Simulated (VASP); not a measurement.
# Electronic density of states of Co by spin

Cobalt (Co) (space group P6₃/mmc, No. 194), a = 2.469 Å and c = 3.984 Å. Computed with PBE-D3(BJ) in VASP (15 × 15 × 8 k-points). Zero is the Fermi level. The minority spin is drawn downwards.

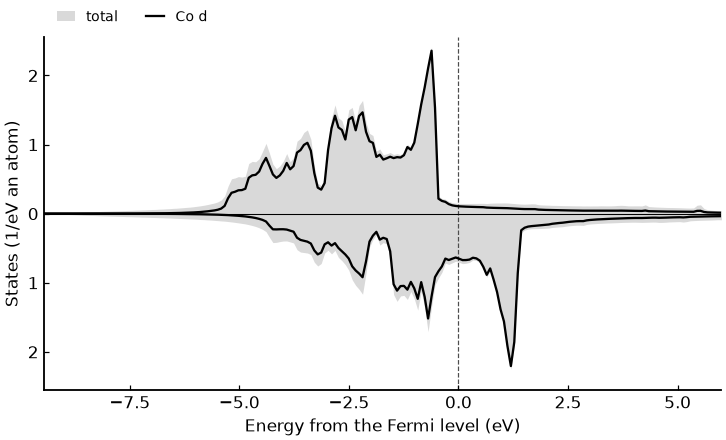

The majority spin holds 1.56 more electrons an atom than the minority spin, so the spin moment is 1.56 μB. At the Fermi level the majority spin has 0.15 and the minority spin 0.70 states per eV and atom, 4.7 times as many in the minority spin. Centres of the Co d states: −2.1 eV for the majority spin and −0.5 eV for the minority spin, so exchange splits them by 1.6 eV. Of the few simple magnetic orders tried, parallel moments have the lowest energy. The curves by orbital count only what lies inside spheres round the atoms.

Measured cost: 25 s on 4 MPI ranks of AMD EPYC 7R43 (Zen 3), shared host (VASP, SCF and DOS, PBE+D3(BJ), spin-polarised, Co, 2 atoms, k-mesh 15×15×8, cutoff 400 eV).
